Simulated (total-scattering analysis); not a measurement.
# Who sits next to whom in disordered Co₄₁Ni₃₄Cr₂₅?

Disordered Co₄₁Ni₃₄Cr₂₅ at 1200 K, in a periodic box of 400 atoms; classical molecular dynamics, 2NN MEAM potential (Wang, Kwon, Kim and Lee, npj Comput. Mater. 9, 60 (2023)). The density is 7.87 g/cm³. All curves are averages over 8.0 ps. How it was made: 400 atoms placed at random at 7.4 g/cm³, melted at 2940 K for 8 ps, cooled at 200 K/ps.

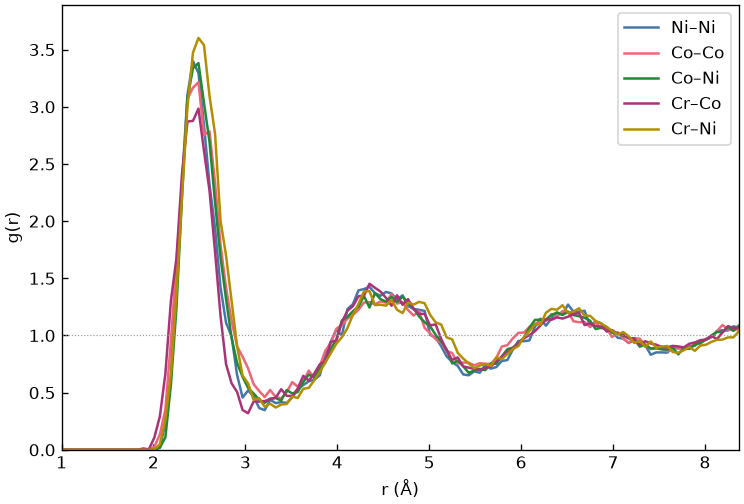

The Ni–Ni curve has its first peak at 2.44 Å and its first minimum at 3.24 Å. Counting up to there gives 3.83 Ni atoms around each Ni. g(r) doesn't fall to zero there (it stays at 0.39), so the count depends somewhat on where the shell is taken to end. At larger r the curves settle towards 1, since the order is only local. Cr–Cr is not drawn, to keep the plot readable. Where g is still large at the end of a shell, the count depends much on where that end is set.

```
pair a–b  first peak (Å)  end of the first shell (Å)  g there  b around a  a around b
   Ni–Ni            2.44                        3.24     0.39        3.83        3.83
   Co–Co            2.46                        3.36     0.48        5.59        5.59
   Co–Ni            2.47                        3.24     0.43        4.08        4.96
   Cr–Co            2.48                        3.04     0.38        4.04        2.49
   Cr–Ni            2.51                        3.32     0.39        4.71        3.52
   Cr–Cr            2.67                        3.46     0.34        3.64        3.64
```

Run time: 2.3 min on 1 thread of Intel Xeon 6975P-C (Granite Rapids), shared host (LAMMPS, dynamics of 31180 steps in all, Cr101Co164Ni135, 400 atoms).
